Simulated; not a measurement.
# CoGe: element swaps in one structure, part 2 of 3

Aim: put other elements on the sites of CoGe (Ge → C), relax each crystal within the symmetry of the start, and see how size, gap and stability follow.

DFT PBEsol, scalar-relativistic, plane waves, PAW.

**4. A loose first relaxation (CoC)**

input.yaml reads:

```yaml
crystal:
  lattice:
    - [5.0637214593, -1.6323878423, -0.0052948977]
    - [5.0637214593, 1.6323878423, -0.0052948977]
    - [-0.7045344205, 0.0, 4.2178923607]
  atoms:
    - { symbol: Co, position: [0.0, 0.0, 0.0] }
    - { symbol: Co, position: [0.0, 0.0, 0.5] }
    - { symbol: Co, position: [0.8027816944, 0.8027816944, 0.6729854782] }
    - { symbol: Co, position: [0.1972183056, 0.1972183056, 0.3270145218] }
    - { symbol: C, position: [0.8166319772, 0.8166319772, 0.1810615452] }
    - { symbol: C, position: [0.1833680228, 0.1833680228, 0.8189384548] }
    - { symbol: C, position: [0.5695692593, 0.5695692593, 0.2814340422] }
    - { symbol: C, position: [0.4304307407, 0.4304307407, 0.7185659578] }
basis:
  ecutwfc: 420
kpoints:
  mp_grid: { grid: [6, 6, 6] }
hamiltonian:
  xc: pbesol
scf:
  occupations: { method: gaussian, width: 0.1 }
output:
  forces: true
  stress: true
  eigenvalues: true
relax:
  adjacent_minimum: "off"
  f_tol: 0.05
  max_steps: 60
  cell: { stress_tol: 0.5 }
```

Command:

```sh
$ dft run input.yaml --threads 2 --pin off --max-ram 5120MiB --backend cpu --events-out ev --progress --plain --runs-dir out
```

The log of the run:

```text
Warning: RAYON_NUM_THREADS=2 ignored (pool sized by the plan → 2); use --threads N
Engine: dft, x86_64-unknown-linux-gnu
Pseudopotentials: kind: paw
Pseudopotential: Co, paw, valence charge 17, recommended cutoff 420 eV (normal), Co.paw
Pseudopotential: C, paw, valence charge 4, recommended cutoff 420 eV (normal), C.paw
Functional definition: PBEsol
  exchange = pbesol_x
  correlation = pbesol_c
Crystal: 8 atoms, lattice volume = 69.718 Å³
Basis set: ecut = 420 eV, 1353 PW (Γ), exchange–correlation on 72×72×60 points (8 copies of the dense FFT grid, shifted against one another)
Bands: 51, of which v1, the nominal top of the filled ones, is band 42 counted from 1 (41 counted from 0)
Symmetry: 4 space group operations
Space group: C2/m (ITA 12), of the structure as read, at distance tolerance 4.1e-5 Å
k-points: 68 of 216
Non-local potential: Co, projectors of the file, l = 0: 3, l = 1: 2, l = 2: 3, l = 3: 1
Non-local potential: C, projectors of the file, l = 0: 2, l = 1: 2, l = 2: 1
PAW form: soft (Blöchl's): semilocal exchange-correlation on the pseudo side does not see the compensation charge
PAW frozen core: Co, regenerated for the run's functional, and the local potential with it (the file was generated under x = pbe(κ = 0.804, μ = 0.2195149727645171), c = pbe(β = 0.06672455060314922))
PAW frozen core: C, regenerated for the run's functional, and the local potential with it (the file was generated under x = pbe(κ = 0.804, μ = 0.2195149727645171), c = pbe(β = 0.06672455060314922))
PAW one-centre angular grid: Co, 590 points (default); XC on 64 Gauss nodes
PAW one-centre angular grid: C, 110 points (default); XC on 64 Gauss nodes
Initial density: superposition of atomic densities (neutral atoms: chi_scale 0, normalization atom), corrected by the library's trained network
Initial wavefunctions: pseudopotential atomic-orbital guess
Functional: x = pbesol(κ = 0.804, μ = 0.12345679012345678), c = pbesol(β = 0.046)
SCF iter   1: F=—  HF=-21350.049916 eV  |F-HF|=—  |Δ(HF+E_count)|=         —  Δρ=2.02e-2  dr2=1.90e-1  ethr=1.77e-3  ⟨swp⟩=6.0  Hψ=12687  notcnv=0
preconditioner: auto → Kerker (q_TF=auto, 2.814 Å⁻¹)  [metal: Δε(μ)=0.040 eV  Ē_g=6.280 eV  σ=0.100 eV  W_gap=0.22  n_scr=28 (ndim 8)  ℏωp=32.1 eV  f_vac=0.004  D(μ)=4.74/eV (n_scr^D=44)]
SCF iter   2: F=—  HF=-21350.018106 eV  |F-HF|=—  |Δ(HF+E_count)|=   3.18e-2  Δρ=8.77e-3  dr2=5.10e-2  ethr=2.26e-4  ⟨swp⟩=2.2  Hψ=4807  notcnv=0  defer=158
SCF iter   3: F=—  HF=-21350.009977 eV  |F-HF|=—  |Δ(HF+E_count)|=   8.13e-3  Δρ=2.23e-3  dr2=5.22e-3  ethr=6.07e-5  ⟨swp⟩=2.2  Hψ=4997  notcnv=0  defer=158
SCF iter   4: F=—  HF=-21350.009427 eV  |F-HF|=—  |Δ(HF+E_count)|=   5.51e-4  Δρ=4.92e-4  dr2=3.45e-4  ethr=6.22e-6  ⟨swp⟩=2.5  Hψ=4922  notcnv=0  defer=158
SCF iter   5: F=—  HF=-21350.009415 eV  |F-HF|=—  |Δ(HF+E_count)|=   1.14e-5  Δρ=3.19e-4  dr2=4.79e-5  ethr=4.10e-7  ⟨swp⟩=2.1  Hψ=4901  notcnv=0  defer=158
SCF iter   6: F=—  HF=-21350.009383 eV  |F-HF|=—  |Δ(HF+E_count)|=   3.23e-5  Δρ=1.31e-4  dr2=1.00e-5  ethr=5.70e-8  ⟨swp⟩=2.0  Hψ=4736  notcnv=0  defer=158
SCF iter   7: F=—  HF=-21350.009383 eV  |F-HF|=—  |Δ(HF+E_count)|=   2.60e-7  Δρ=5.83e-5  dr2=2.64e-6  ethr=1.20e-8  ⟨swp⟩=1.5  Hψ=3499  notcnv=0  defer=158
SCF iter   8: F=—  HF=-21350.009383 eV  |F-HF|=—  |Δ(HF+E_count)|=   1.35e-7  Δρ=2.54e-5  dr2=3.76e-7  ethr=3.14e-9  ⟨swp⟩=2.3  Hψ=4586  notcnv=0  defer=158
SCF iter   9: F=-21350.009382 eV  HF=-21350.009383 eV  |F-HF|=3.13e-8  |Δ(HF+E_count)|=   1.92e-8  Δρ=7.86e-6  dr2=4.32e-8  ethr=1.19e-10  ⟨swp⟩=8.7  Hψ=13481  notcnv=0
SCF 1 converged in 9 iterations: F = -21350.009382 eV  dr2 = 4.32e-8
relax step   1: F+E_penalty+E_count = -21350.00938249 eV  Δ(F+E_penalty+E_count) = +0.000e0 eV  max|allowed force component| = 1.931e0 eV/Å  Δτ_max = 0.0000 Å  P = -15.725 GPa  Ω = 69.718 Å³  (9 SCF iters, dr2 threshold 1.00e-7 eV, accepted)
Crystal: 8 atoms, lattice volume = 67.663 Å³
Basis set: ecut = 420 eV, 1309 PW (Γ), exchange–correlation on 72×72×60 points (8 copies of the dense FFT grid, shifted against one another)
Initial density: handed on by an earlier stage of this run
Initial wavefunctions: those handed on with the density
iter 1 solved again at ethr=1.16e-3 eV; its pass at ethr=3.10e-3 eV (dr2=9.72e-1 eV) is discarded
SCF iter   1: F=—  HF=-21351.646432 eV  |F-HF|=—  |Δ(HF+E_count)|=         —  Δρ=4.11e-2  dr2=9.69e-1  ethr=1.16e-3  ⟨swp⟩=1.0  Hψ=18351  notcnv=0
preconditioner: auto → Kerker (q_TF=auto, 2.828 Å⁻¹)  [metal: Δε(μ)=0.007 eV  Ē_g=6.463 eV  σ=0.100 eV  W_gap=0.04  n_scr=28 (ndim 8)  ℏωp=32.6 eV  f_vac=0.000  D(μ)=4.15/eV (n_scr^D=42)]
SCF iter   2: F=—  HF=-21351.569288 eV  |F-HF|=—  |Δ(HF+E_count)|=   7.71e-2  Δρ=1.66e-2  dr2=2.02e-1  ethr=1.15e-3  ⟨swp⟩=2.1  Hψ=4064  notcnv=0
SCF iter   3: F=—  HF=-21351.542362 eV  |F-HF|=—  |Δ(HF+E_count)|=   2.69e-2  Δρ=4.06e-3  dr2=1.49e-2  ethr=2.40e-4  ⟨swp⟩=1.1  Hψ=3479  notcnv=0
SCF iter   4: F=—  HF=-21351.540845 eV  |F-HF|=—  |Δ(HF+E_count)|=   1.52e-3  Δρ=1.53e-3  dr2=1.21e-3  ethr=1.77e-5  ⟨swp⟩=2.8  Hψ=4964  notcnv=0
SCF iter   5: F=—  HF=-21351.540653 eV  |F-HF|=—  |Δ(HF+E_count)|=   1.92e-4  Δρ=3.03e-4  dr2=9.95e-5  ethr=1.44e-6  ⟨swp⟩=2.0  Hψ=4897  notcnv=0
SCF iter   6: F=—  HF=-21351.540618 eV  |F-HF|=—  |Δ(HF+E_count)|=   3.53e-5  Δρ=1.24e-4  dr2=1.49e-5  ethr=1.19e-7  ⟨swp⟩=2.1  Hψ=5051  notcnv=0
SCF iter   7: F=—  HF=-21351.540615 eV  |F-HF|=—  |Δ(HF+E_count)|=   2.65e-6  Δρ=4.93e-5  dr2=1.54e-6  ethr=1.78e-8  ⟨swp⟩=2.7  Hψ=5943  notcnv=0
SCF iter   8: F=-21351.540615 eV  HF=-21351.540615 eV  |F-HF|=3.37e-8  |Δ(HF+E_count)|=   1.05e-7  Δρ=1.35e-5  dr2=9.35e-8  ethr=9.52e-10  ⟨swp⟩=5.2  Hψ=14183  notcnv=0
SCF 2 converged in 8 iterations: F = -21351.540615 eV  dr2 = 9.35e-8
relax step   2: F+E_penalty+E_count = -21351.54061483 eV  Δ(F+E_penalty+E_count) = -1.531e0 eV  max|allowed force component| = 1.667e0 eV/Å  Δτ_max = 0.0637 Å  P = -11.881 GPa  Ω = 67.663 Å³  energy of the carried Pulay correction = +4.752e-3 eV  (8 SCF iters, dr2 threshold 8.00e-7 eV, accepted)
Crystal: 8 atoms, lattice volume = 64.944 Å³
Basis set: ecut = 420 eV, 1265 PW (Γ), exchange–correlation on 72×72×60 points (8 copies of the dense FFT grid, shifted against one another)
iter 1 solved again at ethr=1.23e-3 eV; its pass at ethr=3.10e-3 eV (dr2=1.03e0 eV) is discarded
SCF iter   1: F=—  HF=-21352.818261 eV  |F-HF|=—  |Δ(HF+E_count)|=         —  Δρ=4.37e-2  dr2=1.03e0  ethr=1.23e-3  ⟨swp⟩=1.0  Hψ=18908  notcnv=0
preconditioner: auto → Kerker (q_TF=auto, 2.848 Å⁻¹)  [metal: Δε(μ)=0.021 eV  Ē_g=6.781 eV  σ=0.100 eV  W_gap=0.12  n_scr=28 (ndim 8)  ℏωp=33.2 eV  f_vac=0.000  D(μ)=2.58/eV (n_scr^D=18)]
SCF iter   2: F=—  HF=-21352.727058 eV  |F-HF|=—  |Δ(HF+E_count)|=   9.12e-2  Δρ=1.84e-2  dr2=2.29e-1  ethr=1.22e-3  ⟨swp⟩=2.1  Hψ=4089  notcnv=0
SCF iter   3: F=—  HF=-21352.691319 eV  |F-HF|=—  |Δ(HF+E_count)|=   3.57e-2  Δρ=4.27e-3  dr2=1.61e-2  ethr=2.73e-4  ⟨swp⟩=2.8  Hψ=6498  notcnv=0
SCF iter   4: F=—  HF=-21352.689277 eV  |F-HF|=—  |Δ(HF+E_count)|=   2.04e-3  Δρ=1.74e-3  dr2=1.60e-3  ethr=1.91e-5  ⟨swp⟩=2.8  Hψ=5106  notcnv=0
SCF iter   5: F=—  HF=-21352.688951 eV  |F-HF|=—  |Δ(HF+E_count)|=   3.26e-4  Δρ=3.43e-4  dr2=8.57e-5  ethr=1.90e-6  ⟨swp⟩=2.0  Hψ=4758  notcnv=0
SCF iter   6: F=—  HF=-21352.688853 eV  |F-HF|=—  |Δ(HF+E_count)|=   9.76e-5  Δρ=1.68e-4  dr2=2.69e-5  ethr=1.02e-7  ⟨swp⟩=2.1  Hψ=5222  notcnv=0
SCF iter   7: F=—  HF=-21352.688848 eV  |F-HF|=—  |Δ(HF+E_count)|=   4.96e-6  Δρ=6.74e-5  dr2=3.11e-6  ethr=3.21e-8  ⟨swp⟩=2.5  Hψ=5931  notcnv=0
SCF iter   8: F=-21352.688848 eV  HF=-21352.688848 eV  |F-HF|=8.53e-8  |Δ(HF+E_count)|=   4.06e-7  Δρ=2.04e-5  dr2=2.37e-7  ethr=9.52e-10  ⟨swp⟩=7.1  Hψ=17468  notcnv=0
SCF 3 converged in 8 iterations: F = -21352.688848 eV  dr2 = 2.37e-7
relax step   3: F+E_penalty+E_count = -21352.68884797 eV  Δ(F+E_penalty+E_count) = -1.148e0 eV  max|allowed force component| = 6.526e-1 eV/Å  Δτ_max = 0.0708 Å  P = -2.160 GPa  Ω = 64.944 Å³  energy of the carried Pulay correction = +1.126e-2 eV  (8 SCF iters, dr2 threshold 8.00e-7 eV, accepted)
[... from here on, the SCF cycles and remarks between the steps are left out ...]
relax step   4: F+E_penalty+E_count = -21353.21498203 eV  Δ(F+E_penalty+E_count) = -5.261e-1 eV  max|allowed force component| = 1.083e0 eV/Å  Δτ_max = 0.1187 Å  P = -1.051 GPa  Ω = 64.365 Å³  energy of the carried Pulay correction = +1.268e-2 eV  (8 SCF iters, dr2 threshold 8.00e-7 eV, accepted)
relax step   5: F+E_penalty+E_count = -21353.30317389 eV  Δ(F+E_penalty+E_count) = -8.819e-2 eV  max|allowed force component| = 6.039e-1 eV/Å  Δτ_max = 0.0955 Å  P = -3.614 GPa  Ω = 65.383 Å³  energy of the carried Pulay correction = +1.019e-2 eV  (8 SCF iters, dr2 threshold 8.00e-7 eV, accepted)
relax step   6: F+E_penalty+E_count = -21353.36521016 eV  Δ(F+E_penalty+E_count) = -6.204e-2 eV  max|allowed force component| = 3.857e-1 eV/Å  Δτ_max = 0.0610 Å  P = +1.018 GPa  Ω = 63.978 Å³  energy of the carried Pulay correction = +1.364e-2 eV  (8 SCF iters, dr2 threshold 8.00e-7 eV, accepted)
relax step   7: F+E_penalty+E_count = -21353.37867741 eV  Δ(F+E_penalty+E_count) = -1.347e-2 eV  max|allowed force component| = 2.130e-2 eV/Å  Δτ_max = 0.0218 Å  P = +0.304 GPa  Ω = 64.276 Å³  energy of the carried Pulay correction = +1.290e-2 eV  (7 SCF iters, dr2 threshold 8.00e-7 eV, accepted)
relax step   8: F+E_penalty+E_count = -21353.37872946 eV  Δ(F+E_penalty+E_count) = -5.205e-5 eV  max|allowed force component| = 7.810e-3 eV/Å  Δτ_max = 0.0026 Å  P = -0.053 GPa  Ω = 64.350 Å³  energy of the carried Pulay correction = +1.272e-2 eV  (6 SCF iters, dr2 threshold 8.00e-7 eV, accepted)
relax step   9: F+E_penalty+E_count = -21353.41255619 eV  Δ(F+E_penalty+E_count) = -3.383e-2 eV  max|allowed force component| = 1.607e-2 eV/Å  Δτ_max = 0.0000 Å  P = +0.876 GPa  Ω = 64.350 Å³  stress off target by 2.72e0 GPa  SCF on the basis re-selected at this cell (its energy is not comparable with the rows above)  (6 SCF iters)
relax step  10: F+E_penalty+E_count = -21353.41730193 eV  Δ(F+E_penalty+E_count) = -4.746e-3 eV  max|allowed force component| = 3.051e-2 eV/Å  Δτ_max = 0.0085 Å  P = +0.424 GPa  Ω = 64.524 Å³  energy of the carried Pulay correction = -3.668e-4 eV  (6 SCF iters, dr2 threshold 8.00e-7 eV, accepted)
relax step  11: F+E_penalty+E_count = -21353.41774925 eV  Δ(F+E_penalty+E_count) = -4.473e-4 eV  max|allowed force component| = 4.384e-2 eV/Å  Δτ_max = 0.0085 Å  P = +0.057 GPa  Ω = 64.627 Å³  energy of the carried Pulay correction = -6.346e-4 eV  (6 SCF iters, dr2 threshold 8.00e-7 eV, accepted)
iter 1 solved again at ethr=1.02e-7 eV; its pass at ethr=3.10e-3 eV (dr2=8.56e-5 eV) is discarded
SCF iter   1: F=—  HF=-21353.418515 eV  |F-HF|=—  |Δ(HF+E_count)|=         —  Δρ=3.36e-4  dr2=1.90e-6  ethr=1.02e-7  ⟨swp⟩=4.1  Hψ=22074  notcnv=0
preconditioner: auto → Kerker (q_TF=auto, 2.850 Å⁻¹)  [metal: Δε(μ)=0.004 eV  Ē_g=6.911 eV  σ=0.100 eV  W_gap=0.02  n_scr=28 (ndim 8)  ℏωp=33.3 eV  f_vac=0.000  D(μ)=3.83/eV (n_scr^D=40)]
SCF iter   2: F=—  HF=-21353.418446 eV  |F-HF|=—  |Δ(HF+E_count)|=   6.87e-5  Δρ=1.72e-4  dr2=5.83e-7  ethr=2.27e-9  ⟨swp⟩=1.9  Hψ=4248  notcnv=0
SCF iter   3: F=—  HF=-21353.418461 eV  |F-HF|=—  |Δ(HF+E_count)|=   1.47e-5  Δρ=5.11e-6  dr2=1.23e-8  ethr=6.93e-10  ⟨swp⟩=1.1  Hψ=3472  notcnv=0
iter 4 did not close the SCF: its close was put off for the readings that it lacked (scf_convergence_deferred on its scf_iter line)
SCF iter   4: F=-21353.418461 eV  HF=-21353.418461 eV  |F-HF|=2.05e-9  |Δ(HF+E_count)|=   2.27e-9  Δρ=1.59e-6  dr2=3.12e-9  ethr=1.46e-11  ⟨swp⟩=2.0  Hψ=4954  notcnv=0
iter 5 did not close the SCF: its close was put off for the readings that it lacked (scf_convergence_deferred on its scf_iter line)
SCF iter   5: F=-21353.418461 eV  HF=-21353.418461 eV  |F-HF|=5.68e-10  |Δ(HF+E_count)|=  3.09e-10  Δρ=1.03e-6  dr2=6.35e-10  ethr=3.71e-12  ⟨swp⟩=2.0  Hψ=4958  notcnv=0
SCF iter   6: F=-21353.418461 eV  HF=-21353.418461 eV  |F-HF|=4.37e-11  |Δ(HF+E_count)|=  1.82e-11  Δρ=3.83e-7  dr2=8.48e-11  ethr=1.00e-12  ⟨swp⟩=2.0  Hψ=10560  notcnv=0
SCF 12 converged in 6 iterations: F = -21353.418461 eV  dr2 = 8.48e-11
relax step  12: F+E_penalty+E_count = -21353.41846084 eV  Δ(F+E_penalty+E_count) = -7.116e-4 eV  max|allowed force component| = 4.414e-2 eV/Å  Δτ_max = 0.0000 Å  P = +0.077 GPa  Ω = 64.627 Å³  stress off target by 1.72e-1 GPa  SCF on the basis re-selected at this cell (its energy is not comparable with the rows above)  (6 SCF iters)
basis re-selected at this cell: Δ(F+E_penalty+E_count) = -7.116e-4 eV, ΔP = +0.020 GPa vs the last step (what re-selecting the basis moved, of the pressure what is left beyond the Pulay correction that the steps carried, after the strain that the cell walked since its last selection, with what the two solves' SCF thresholds leave and, on support functions, any second-order correction that the steps lacked; it is no measure of the basis error at this ecutwfc). This SCF's stress stands 1.72e-1 GPa from its target on what of the cell is left free (relax.cell.stress_tol is 5.00e-1 GPa) and its largest allowed force component is 4.41e-2 eV/Å (relax.f_tol is 5.00e-2 eV/Å): within both
SCF converged after 6 iterations
Free energy (F): -21353.418461 eV
Harris-Foulkes:  -21353.418461 eV  (|F-HF|=4.37e-11)
Internal energy: -21353.399297 eV  (E = F + TS)
E sigma→0 (E₀):  -21353.408879 eV
Entropy (-TS):   -0.019164 eV (-2.396 meV/atom)
Fermi energy:    17.315868 eV
--- Per-component energies (eV) ---
  E_band       = -964.139226
  E_kinetic    = 2172.711762
  E_local      = -13009.439358  (includes V_loc(G=0)·N_el)
  E_nonlocal   = 1923.691498
  E_hartree    = 5486.358302
  E_xc         = -826.177433
  E_vxc        = -1061.439638  (∫ρ·V_xc dr)
  E_paw        = -6303.026091  (= ΣΔE_a)
  E_vpaw       = -1962.380978  (= ΣTr[D̂ρ^β])
  E_aug_tail   = 0.000354  (compensation charges beyond the density's cutoff)
  E_ewald      = -10798.356408
  E_core_change = 0.838079  (= ΣΔE_core)
  E_smearing   = -0.019164  (= −TS)
  E_closure    = -0.000000  (closes the sum)
  Σ components = -21353.418461   (vs F -21353.418461, Δ=0.00e0)
--- Forces (eV/Å), atoms counted from 1 ---
  atom   1  Co    -0.00000000     0.00000000    -0.00000000
  atom   2  Co     0.00000000     0.00000000     0.00000000
  atom   3  Co    -0.01293749    -0.00000000     0.04414217
  atom   4  Co     0.01293749     0.00000000    -0.04414217
  atom   5  C     -0.02015589     0.00000000    -0.00990420
  atom   6  C      0.02015589    -0.00000000     0.00990420
  atom   7  C      0.00363755    -0.00000000     0.01807374
  atom   8  C     -0.00363755     0.00000000    -0.01807374
  max |Σ_I F_I| component: 3.47e-18 eV/Å
--- Stress (GPa, compression-positive) ---
       -0.045536      -0.000000      -0.054741
       -0.000000       0.117415      -0.000000
       -0.054741      -0.000000       0.158462
  P = ⅓ Tr σ = 0.0768 GPa (0.768 kbar)
--- Band table (eV; the first three rows and the last of 68) ---
  k-point 0: bands = ["-78.2857", "-78.0008", "-77.9017", "-77.8908", "-42.0296", "-41.7276", "-41.6461", "-41.5402", "-41.5084", "-41.4813", "-41.3870", "-41.3794", "-41.3506", "-41.1688", "-41.1390", "-41.0395", "1.8080", "5.2803", "5.6091", "6.6929", "9.5038", "9.9586", "11.0627", "11.3257", "12.2253", "12.3305", "12.6533", "13.1498", "13.1823", "13.9653", "14.3096", "14.9378", "15.0628", "15.2406", "15.3117", "15.3809", "15.7962", "16.3260", "16.3498", "16.4737", "16.4970", "17.5036", "18.0518", "18.1342", "18.5148", "18.6372", "19.6353", "19.8050", "19.8491", "20.9766", "21.3082"]
  k-point 1: bands = ["-78.2853", "-78.0012", "-77.9016", "-77.8909", "-42.0136", "-41.7325", "-41.6560", "-41.5397", "-41.5057", "-41.4836", "-41.3877", "-41.3787", "-41.3510", "-41.1711", "-41.1354", "-41.0429", "1.9611", "4.8750", "5.7201", "6.6856", "9.6345", "10.0236", "10.9298", "11.4321", "12.1699", "12.4963", "12.7154", "13.0188", "13.2400", "13.9653", "14.3020", "14.6355", "15.0520", "15.0835", "15.2935", "15.6054", "15.6880", "16.2324", "16.3435", "16.4070", "16.6444", "17.5051", "17.9965", "18.3212", "18.6438", "18.8436", "19.3095", "19.9075", "20.4905", "21.0147", "21.2810"]
  k-point 2: bands = ["-78.2847", "-78.0020", "-77.9014", "-77.8910", "-41.9759", "-41.7508", "-41.6724", "-41.5387", "-41.5029", "-41.4864", "-41.3891", "-41.3774", "-41.3520", "-41.1755", "-41.1273", "-41.0506", "2.3997", "4.0593", "5.8579", "6.7615", "9.4778", "10.0216", "11.2151", "11.7346", "12.2395", "12.6036", "12.6586", "12.9067", "13.3311", "13.7957", "14.1690", "14.2611", "14.9844", "15.1312", "15.3531", "15.5750", "15.7324", "16.0615", "16.0713", "16.4525", "16.7449", "17.5624", "17.8866", "18.3040", "18.8793", "19.4658", "19.6006", "20.0596", "21.0395", "21.1763", "21.4197"]
  k-point 67: bands = ["-78.2843", "-78.0023", "-77.9018", "-77.8908", "-41.9518", "-41.7655", "-41.6768", "-41.5381", "-41.5010", "-41.4906", "-41.3936", "-41.3714", "-41.3542", "-41.1850", "-41.1227", "-41.0490", "3.7017", "3.7253", "4.4663", "5.7228", "10.4999", "11.3417", "11.9375", "12.1446", "12.1654", "12.2671", "12.2784", "12.8018", "12.9193", "14.1307", "14.1990", "14.3364", "14.7325", "15.0010", "15.0640", "15.4435", "15.8496", "15.8962", "16.0237", "16.0726", "16.7054", "17.4269", "18.2123", "18.4864", "19.0785", "19.4702", "19.5261", "20.2229", "20.3470", "20.4897", "22.2812"]
--- Relaxed structure (10 steps of the walk, 10 accepted, 2 SCFs on fresh bases) ---
  F+E_penalty+E_count = -21353.41846084 eV   max|allowed force component| = 4.414e-2 eV/Å   (the final SCF, on the basis selected at the relaxed cell)
  cell:  # Å, volume = 64.6274 Å³
    - [5.080643131571984, -1.3542506054715853, 0.158639827084294]
    - [5.080643131571984, 1.3542506054715853, 0.15863982708429394]
    - [-0.5698554555461868, -1.0230781010592196e-16, 4.6786457761701215]
  atoms:
    - { symbol: Co, position: [-1.2183278791616104e-19, -1.2183278791616118e-19, -2.316493774563372e-19] }
    - { symbol: Co, position: [0.0, 0.0, 0.49999999999999994] }
    - { symbol: Co, position: [0.7930193102098791, 0.793019310209879, 0.7220976677660546] }
    - { symbol: Co, position: [0.20698068979012088, 0.2069806897901209, 0.27790233223394545] }
    - { symbol: C, position: [0.828215507152783, 0.828215507152783, 0.1682958472124027] }
    - { symbol: C, position: [0.17178449284721686, 0.17178449284721684, 0.8317041527875971] }
    - { symbol: C, position: [0.5732588607202842, 0.5732588607202842, 0.2701816345410734] }
    - { symbol: C, position: [0.42674113927971563, 0.4267411392797156, 0.7298183654589264] }
```

Run time: 91 s. Hardware: 2 threads of AMD EPYC 7R43 (Zen 3), shared host; peak memory 0.55 GiB.

Step by step:

| step | energy from step 1 (eV/cell) | largest force component (eV/Å) | pressure (GPa) | volume (Å³) |
| --- | --- | --- | --- | --- |
| 1 | 0.0000 | 1.9315 | -15.72 | 69.72 |
| 2 | -1.5312 | 1.6666 | -11.88 | 67.66 |
| 3 | -2.6795 | 0.6526 | -2.16 | 64.94 |
| 4 | -3.2056 | 1.0830 | -1.05 | 64.37 |
| 5 | -3.2938 | 0.6039 | -3.61 | 65.38 |
| 6 | -3.3558 | 0.3857 | 1.02 | 63.98 |
| 7 | -3.3693 | 0.0213 | 0.30 | 64.28 |
| 8 | -3.3693 | 0.0078 | -0.05 | 64.35 |
| 9 | -3.4032 | 0.0161 | 0.88 | 64.35 |
| 10 | -3.4079 | 0.0305 | 0.42 | 64.52 |
| 11 | -3.4084 | 0.0438 | 0.06 | 64.63 |
| 12 | -3.4091 | 0.0441 | 0.08 | 64.63 |

Step 1 is the start. Steps 9, 12 each repeat the geometry before them on a plane-wave basis chosen anew, so the energy can jump there without any move.

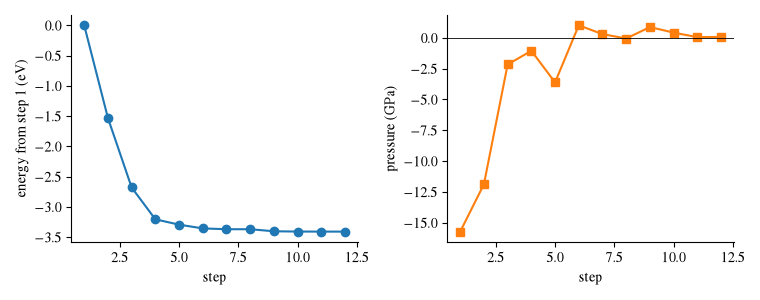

Energy and pressure along the relaxation.

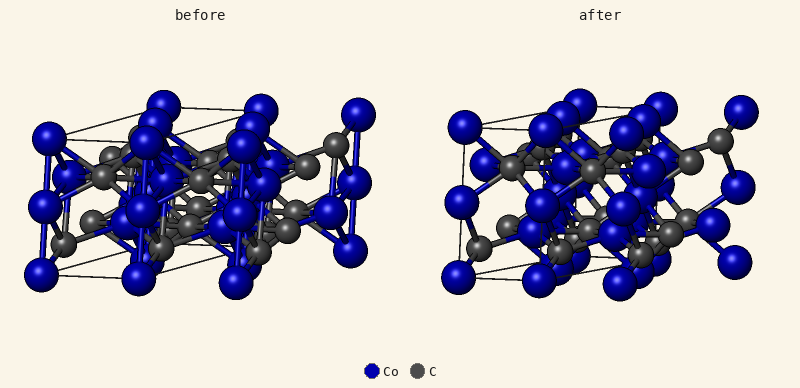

Before and after, at one scale.

Lengths and angles in the start's conventional setting:

|  | before | after | change |
| --- | --- | --- | --- |
| a (Å) | 10.127 | 10.166 | +0.4 % |
| b (Å) | 3.265 | 2.709 | -17.0 % |
| c (Å) | 4.276 | 4.713 | +10.2 % |
| β (°) | 99.54 | 95.16 | -4.4 % |
| volume (Å³/atom) | 8.71 | 8.08 | -7.3 % |
| shortest distance (Å) | 2.062 | 1.917 | -7.0 % |
| space group (0.01 Å) | C2/m | C2/m | same |

The run keeps the 4 symmetry operations of the start, so it could not have lowered the symmetry.

(Continued in part 3 of 3.)
